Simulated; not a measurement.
# Electron bands of AlNi₃ by spin

AlNi₃ in the cubic space group Pm3̄m, a = 3.523 Å. Computed with LDA (a plane-wave cutoff of 420 eV and 10 × 10 × 10 k-points). The cell of 4 atoms carries a moment of 0.49 μB. Zero is the Fermi level, the same for both spins.

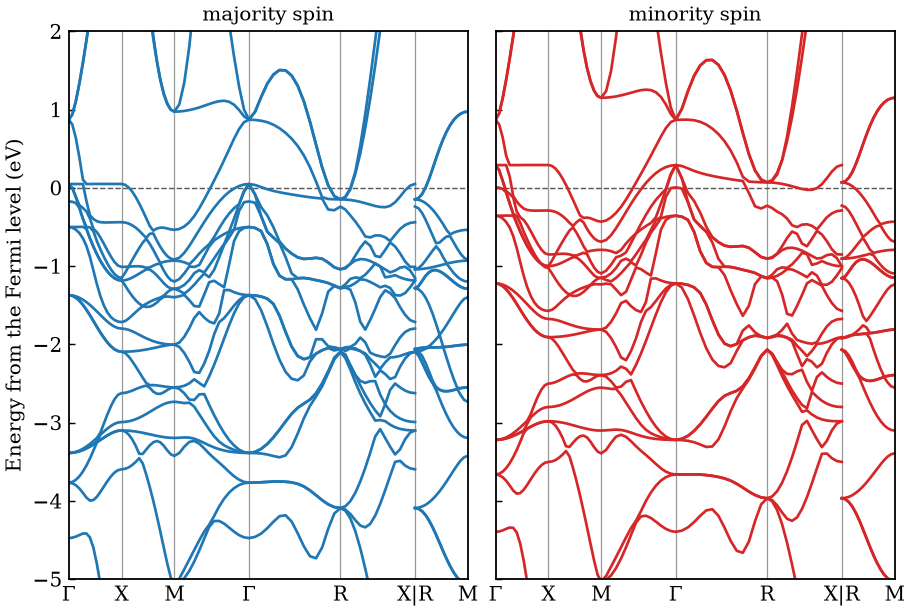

Six majority bands cross the Fermi level. Four minority bands cross the Fermi level. The bands are those of this one magnetic state; whether another order of the moments lies lower isn't tested here.

The run (SCF, bands and DOS, LDA, spin-polarised, AlNi3, 4 atoms, k-mesh 10×10×10, cutoff 420 eV, dense mesh 18×18×18) took 12 s on 2 threads of AMD EPYC 9R45 (Zen 5), shared host.
